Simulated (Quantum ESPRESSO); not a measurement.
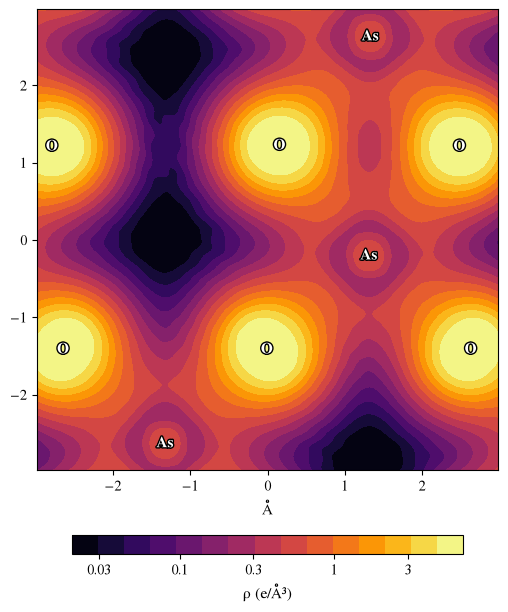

AsO₃. Valence charge density (pseudo) on the (010) plane of the conventional cell.

Space group P2/m; a generated structure, not necessarily the stable one; not relaxed (largest force 1.8 eV/Å); computed pressure about 10 GPa in this cell.

Computed with Kohn-Sham DFT of a periodic cell, PBE, SSSP 1.3 efficiency PBE (Quantum ESPRESSO).

```yaml
crystal:
  lattice:
    - [5.27154, 0.00000, 0.00000]
    - [0.00000, 3.60932, 0.00000]
    - [-2.61738, 0.00000, 5.26244]
  atoms:
    - { symbol: As, position: [0.63536, 0.00000, 0.26928] }
    - { symbol: As, position: [0.36464, 0.00000, 0.73072] }
    - { symbol: O, position: [0.00000, 0.00000, 0.50000] }
    - { symbol: O, position: [0.50000, 0.00000, 0.50000] }
    - { symbol: O, position: [0.36095, 0.50000, 0.72369] }
    - { symbol: O, position: [0.63905, 0.50000, 0.27631] }
    - { symbol: O, position: [0.27980, 0.00000, 0.00115] }
    - { symbol: O, position: [0.72020, 0.00000, 0.99885] }
```

> What do the fields say about this system?

- The plane passes through As and O nuclei.
- As–O (1.79 Å): the density is about 0.9 e/Å³ at the midpoint.
- As–O (1.83 Å): ρ is about 0.92 e/Å³ halfway.
- Between the atoms the lowest density in this plane is 0.01 e/Å³.

Cost: the PBE single point behind this (8 atoms in its input) needed 2.5 min on one thread of AMD EPYC 7R13 (Zen 3). The host was shared, so the time is rough. The version of Quantum ESPRESSO was 7.5.
